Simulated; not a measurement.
# Ba_Ga in GaN (F-43m), charge +1, part 2 of 2

Aim: the structure, spin and electronic states of Ba_Ga in GaN (F-43m) with charge +1. The model is a cell of 54 host atoms with 1 Ga taken out and 1 Ba put in.

Plane-wave PAW DFT, r2SCAN; relaxation and single points of a defect supercell at fixed charge in a uniform background.

So far: The structure; Relaxation, r2SCAN.

### Step 3. Single point

Level of this step: plane-wave PAW DFT, r2SCAN; single point of a charged defect supercell on the structure relaxed with r2SCAN; PAW set soft_1.

This run also reports how far each state near the gap is spread.

qp1.point/input.yaml reads:

```yaml
crystal:
  checkpoint: "../qp1.relax.run"
  host: checkpoint
total_charge: 1
basis:
  ecutwfc: 500
  xc_grid: 2
hamiltonian:
  xc: r2scan
  pseudopotentials: { kind: paw, paw: { folder: soft_1 } }
kpoints:
  mp_grid: { grid: [2, 2, 2], shift: [0.5, 0.5, 0.5] }
scf:
  occupations: { method: fixed }
  max_iter: 100
output:
  forces: true
  eigenvalues: true
  charged_corrections:
    epsilon: 6.0
    static_epsilon: 10.56
    defect_position: [0.333333, 0.666667, 0.666667]
  eigenstates: { localisation: true }
  populations: true
  band_densities: [{ bands: [v1, v1] }, { bands: [c1, c1] }]
  write_density: true
  write_potential: true
  volumetric_format: npy
checkpoint:
  read: "../qp1.relax.run"
  write: "../qp1.point.run"
  compress: false
  write_wavefunctions: false
  write_every: 100000
```

The run is started by

```bash
> dft run input.yaml --threads 4 --pin off --max-ram 15073MiB --backend cpu --events-out ev --progress --plain --runs-dir out
```

Numbers of over 12 decimals in the logs are rounded to 6 here.

Log:

```text
[...]
crystal.checkpoint: the structure is that of <dir>, a `relax` run, at its step 10: its result, under r2scan at a charge of 1 e; 54 atoms read, 0 with a starting moment; crystal.structure_sha256 for this input is
[...]
Crystal: 54 atoms, lattice volume = 614.353 Å³
Basis set: ecut = 500 eV, 15593 PW (Γ), exchange–correlation on 144×144×144 points (8 copies of the dense FFT grid, shifted against one another)
Bands: 295, of which v1, the nominal top of the filled ones, is band 241 counted from 1 (240 counted from 0)
Symmetry: 1 space group operations
[...]
k-points: 4 of 8 (time reversal used)
[...]
Stability of the state it starts from, as read at its close in the unpolarized treatment: not read negative (Ritz values of 1 − χ₀K, real part plus size of imaginary part, from 1.1 to 1.2, by its mixing steps under no symmetry)
[...]
SCF iter   1: F=—  HF=-114941.162015 eV  |F-HF|=—  |Δ(HF+E_count)|=         —  Δρ=1.84e-6  dr2=2.48e-8  dr2_τ=3.02e-9  ethr=1.63e-11  ⟨swp⟩=3.0  Hψ=2906  notcnv=0
[...]
SCF iter   2: F=-114941.162015 eV  HF=-114941.162015 eV  |F-HF|=1.01e-8  |Δ(HF+E_count)|=   2.08e-9  Δρ=1.41e-6  dr2=1.57e-8  dr2_τ=2.02e-9  ethr=5.15e-12  ⟨swp⟩=7.0  Hψ=5477  notcnv=0
SCF 1 converged in 2 iterations: F = -114941.162015 eV  dr2 = 1.57e-8
[...]
SCF converged after 2 iterations
Free energy (F): -114941.162015 eV
[...]
Internal energy: -114941.162015 eV  (E = F + TS)
E sigma→0 (E₀):  -114941.162015 eV
Fermi energy:    9.979662 eV
[...]
--- Forces (eV/Å), atoms counted from 1 ---
  atom   1  Ga    -0.00101383    -0.00086723     0.00047204
  atom   2  N      0.00061103    -0.00114700    -0.00096879
  [... 10 atoms left out ...]
  atom  13  Ga     0.00095121    -0.00004932     0.00322479
  [... 3 atoms left out ...]
  atom  17  Ga     0.00783612    -0.00891376    -0.00644558
  atom  18  N     -0.00150873     0.00350055    -0.00021132
  [... 6 atoms left out ...]
  atom  25  Ga     0.00202948     0.00153733     0.00234008
  [... 3 atoms left out ...]
  atom  29  Ga    -0.00811517     0.00479566    -0.00545286
  atom  30  N      0.00311405    -0.00152018     0.00120393
  [... 3 atoms left out ...]
  atom  34  N     -0.00220824    -0.00193716     0.00688945
  atom  35  Ba     0.00584763    -0.00218401    -0.00614847
  atom  36  N      0.00097013     0.00250435     0.00513960
  [... 10 atoms left out ...]
  atom  47  Ga    -0.00441473     0.00414211    -0.00021899
  [... 7 atoms left out ...]
  max |Σ_I F_I| component: 7.23e-4 eV/Å
--- Charged-cell corrections in eV (Makov–Payne, q = +1.000 e, ε = 6.000 of the electrons, 10.560 with the ions) ---
[...]
E_corr1          = +0.407697  (monopole, q²α_M/2εL)
  F Makov-Payne    = n/a  (the rows are of the electrons' constant alone; dft place-levels tells what screens the charge)
[...]
--- Band table (eV) ---
[...]
[... further k-points left out ...]
--- Löwdin populations: 54 sites ---
  site symbol       q [e]
     0     Ga     12.1476
     1      N      5.7958
  [... 10 atoms left out ...]
    12     Ga     12.1757
  [... 3 atoms left out ...]
    16     Ga     12.1969
    17      N      5.9134
  [... 6 atoms left out ...]
    24     Ga     12.1757
  [... 3 atoms left out ...]
    28     Ga     12.1970
    29      N      5.9131
  [... 3 atoms left out ...]
    33      N      5.7996
    34     Ba      7.7263
    35      N      5.8764
  [... 10 atoms left out ...]
    46     Ga     12.2010
  [... 7 atoms left out ...]
  spilling = 0.002302 (of n_electrons = 482.000000)
--- Band densities, each state counted as filled ---
  window                                       electrons  max residual (eV)  cut levels
  bands: [v1, v1]                               2.000000            9.7e-10           0
  bands: [c1, c1]                               2.000000             5.1e-5           0
```

It took 55 s on 4 threads of Arm Neoverse V2, shared host; peak memory 4.3 GiB.

States next to the filling edge at the first k-point, on the run's own zero (eigenstates.tsv). The participation number counts the atoms that a state is spread over, of 54; bands count from 0.

```csv
spin,band,energy (eV),occupation,participation,largest share on,share
both,235,9.171,2.00,30.5,N28,0.06
both,236,9.195,2.00,33.6,N12,0.06
both,237,9.510,2.00,23.2,N18,0.10
both,238,9.616,2.00,31.4,N36,0.07
both,239,9.697,2.00,8.5,N36,0.30
both,240,9.820,2.00,14.4,N18,0.16
both,241,10.338,0.00,8.0,N34,0.26
both,242,12.688,0.00,51.9,N22,0.02
both,243,14.212,0.00,45.0,Ba35,0.06
both,244,14.405,0.00,47.6,Ga31,0.04
both,245,14.462,0.00,45.9,Ba35,0.04
```

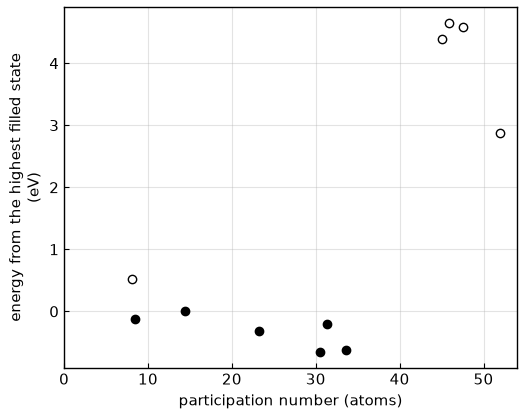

States next to the filling edge at the first k-point: energy against spread. Filled marks are occupied, open marks empty.

Under r2SCAN at the first k-point of a 2×2×2 shifted mesh, the highest filled state is spread over 14 of 54 atoms, and the lowest empty one, 0.52 eV above it, is spread over 8 of 54 atoms.

Valence electrons by atom (Löwdin), nearest atoms first, with the excess over far atoms of the same element, which can also hold differences between inequivalent host sites (the log counts sites from 0):

```csv
atom,distance from the centre (Å),electrons,excess
Ba35,0.34,7.726,-
N30,2.20,5.913,0.122
N18,2.20,5.913,0.122
N36,2.26,5.876,0.085
N34,2.59,5.800,0.008
Ga29,3.21,12.197,0.052
Ga17,3.21,12.197,0.052
Ga25,3.21,12.176,0.030
```

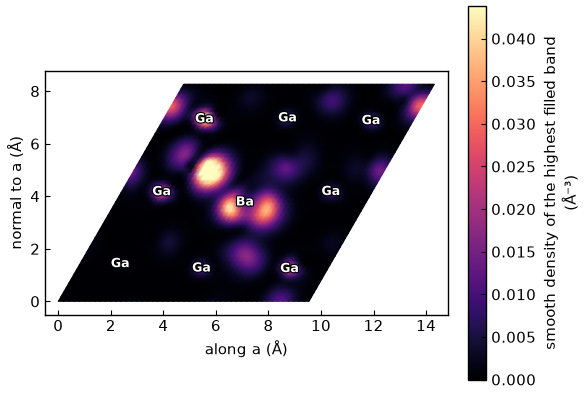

Smooth density of the highest filled band in the ac plane at fractional y = 0.667, through the centre, with atoms of Ga and Ba within 0.45 Å of it.

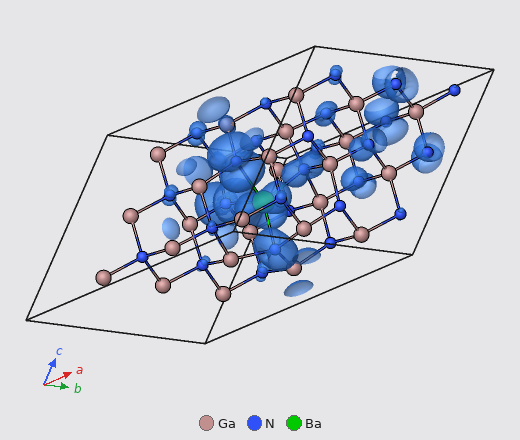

Surface of smooth density of the highest filled band = 0.012 Å⁻³, which holds about 70 % of the integral of its size.

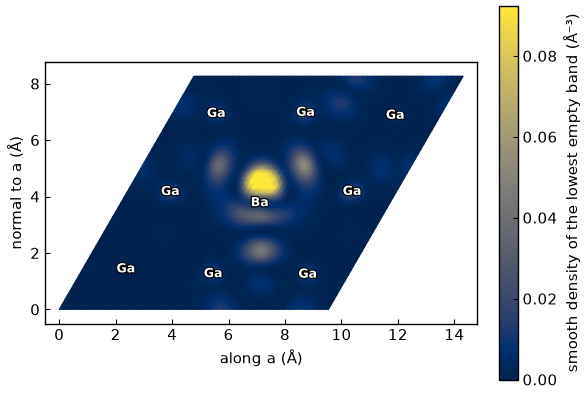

Smooth density of the lowest empty band in the ac plane at fractional y = 0.667, through the centre, with atoms of Ga and Ba within 0.45 Å of it.

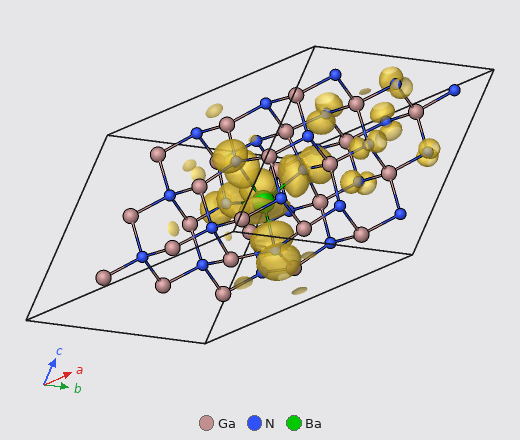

Surface of smooth density of the lowest empty band = 0.017 Å⁻³, which holds about 70 % of the integral of its size.

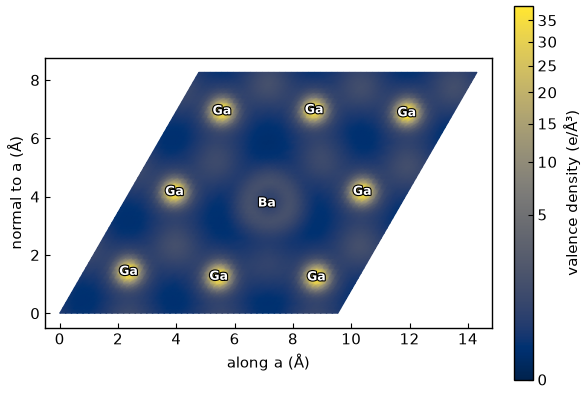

Valence density in the ac plane at fractional y = 0.667, through the centre, with atoms of Ga and Ba within 0.45 Å of it. It is the smooth field of the valence electrons, not physical close to the nuclei. The colour scale is stretched toward low values.

### Step 4. Outcome

* charge: +1
* total moment: none, the run has no spin polarisation
* energy over the lowest state of this charge, uncorrected: 0.25 eV
* energy gained in the first finished relaxation of this state as set up: 8.05 eV, from the randomly displaced start
* largest displacement from the ideal sites: 0.64 Å
* neighbours of Ba35: N 2.25, N 2.35, N 2.37, N 2.37, Ga 3.05, Ga 3.05, Ga 3.11 Å
* correction by place-levels, image charge and alignment (r2SCAN): 0.54 eV
* move of Ba35 off its site: 0.34 Å
* highest filled state at the first k-point: spread over 14 of 54 atoms
* lowest empty state at the first k-point: 0.52 eV above it, spread over 8 of 54 atoms

**Reading.** At charge +1 the cell relaxes by 8.05 eV from its start (a figure that depends in part on that start) in its first finished relaxation; after the last one (r2SCAN) atoms stand up to 0.64 Å from the ideal sites; at the first k-point the highest filled state is spread over 14 of 54 atoms and the lowest empty one lies 0.52 eV above it. place-levels (r2SCAN) holds charge +1 at 2 μB (lowest) and 0 μB (0.23 eV over the lowest), and puts (+1/0) at 0.44 eV above the valence top, with a gap of 2.17 eV. Another run of this charge, with another spin or start, lies 0.25 eV lower under r2SCAN at a 2×2×2 shifted mesh, so this is not the ground state. The energy fell by 8.054 eV from the randomly displaced start; against the sites as typed, N34 ends farthest off, by 0.64 Å, once the mean shift is taken out. Limits: r2SCAN makes the gap too small and tends to spread out bound carriers; spin–orbit coupling, which can matter with heavy atoms, is left out.

[Logs are printed without paths, hosts, clocks, repeated set-up lines and the standing remarks that a program may print on its own settings, such as how far it seeks lower states.]

[Hosts, paths, dates, database ids (printed as entryN), source tags and the programs' standing remarks are cut or masked in the printed files.]

[A defect's name tells the site on which it was built; relaxed atoms can leave that site.]

[For some hosts the program warned that the k-mesh of the response run may be too coarse for force constants and the static dielectric constant; such warnings are not shown here.]
